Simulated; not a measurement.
# Ta3N5: the cost of one run

Program: an electronic-structure code. PAW datasets, plane waves. No spin polarisation and no zero-point or thermal motion.

## Step 1: The structure to begin with

The cell was relaxed beforehand with r2SCAN.

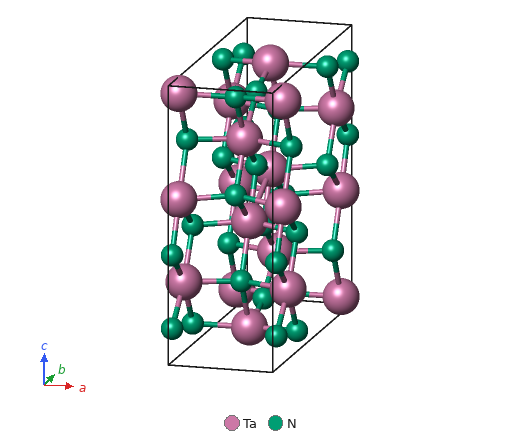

The cell seen slightly off an axis (tantalum pink, nitrogen teal). The conventional cell is drawn.

The structure in full:

Space group Cmcm (No. 63). a = 3.872 Å, b = 10.260 Å, c = 10.297 Å, α = 90.00°, β = 90.00°, γ = 90.00°
| atom | site | symmetry | x | y | z |
| --- | --- | --- | --- | --- | --- |
| Ta | 4c | m2m | 0.0000 | 0.1967 | 0.7500 |
| Ta | 8f | m.. | 0.0000 | 0.1333 | 0.0600 |
| N | 4c | m2m | 0.5000 | 0.2630 | 0.7500 |
| N | 8f | m.. | 0.0000 | 0.0470 | 0.6187 |
| N | 8f | m.. | 0.0000 | 0.3079 | 0.5741 |

## Step 2: PBE bands along the symmetry lines

File input.yaml:

```yaml
crystal:
  lattice:
    - [1.936181376, -5.1301630541, 0.0]
    - [1.936181376, 5.1301630541, 0.0]
    - [0.0, 0.0, 10.2972280335]
  atoms:
    - { symbol: Ta, position: [0.8032532813, 0.1967467187, 0.25] }
    - { symbol: Ta, position: [0.1967467187, 0.8032532813, 0.75] }
    - { symbol: Ta, position: [0.8666648803, 0.1333351197, 0.5599947404] }
    - { symbol: Ta, position: [0.1333351197, 0.8666648803, 0.0599947404] }
    - { symbol: Ta, position: [0.1333351197, 0.8666648803, 0.4400052596] }
    - { symbol: Ta, position: [0.8666648803, 0.1333351197, 0.9400052596] }
    - { symbol: "N", position: [0.2369586179, 0.7630413821, 0.25] }
    - { symbol: "N", position: [0.7630413821, 0.2369586179, 0.75] }
    - { symbol: "N", position: [0.9530138634, 0.0469861366, 0.1187350852] }
    - { symbol: "N", position: [0.0469861366, 0.9530138634, 0.6187350852] }
    - { symbol: "N", position: [0.0469861366, 0.9530138634, 0.8812649148] }
    - { symbol: "N", position: [0.9530138634, 0.0469861366, 0.3812649148] }
    - { symbol: "N", position: [0.6920968297, 0.3079031703, 0.0740770239] }
    - { symbol: "N", position: [0.3079031703, 0.6920968297, 0.5740770239] }
    - { symbol: "N", position: [0.3079031703, 0.6920968297, 0.9259229761] }
    - { symbol: "N", position: [0.6920968297, 0.3079031703, 0.4259229761] }
kpoints:
  mp_grid: { grid: [8, 8, 4] }
  band_path:
    path:
      - [[0.0, 0.0, 0.0], [-0.5, 0.5, 0.0], [-0.2856098175075, 0.7143901824925, 0.0]]
      - [[0.2856098175075, 0.2856098175075, 0.0], [0.0, 0.0, 0.0], [0.0, 0.0, 0.5], [0.2856098175075, 0.2856098175075, 0.5]]
      - [[-0.2856098175075, 0.7143901824925, 0.5], [-0.5, 0.5, 0.5], [-0.5, 0.5, 0.0]]
      - [[0.0, 0.0, 0.0], [-1.265621202219e-17, 0.5, 0.0], [-1.265621202219e-17, 0.5, 0.5], [0.0, 0.0, 0.5], [-0.5, 0.5, 0.5]]
    npoints: 10
hamiltonian:
  xc: pbe
scf:
  occupations: { method: fermi_dirac, width: 0.02 }
  n_extra_bands: 8
output:
  forces: true
  stress: true
  eigenvalues: true
```

The run is started by

```console
> dft run input.yaml --threads 8 --pin off --max-ram 20275MiB --backend cpu --events-out ev --progress --plain --runs-dir out
```

**Question.** How long does this run take on 8 threads of Arm Neoverse V2, shared host, and how much memory does it need?

About 13 s, with a peak of 1.4 GiB.
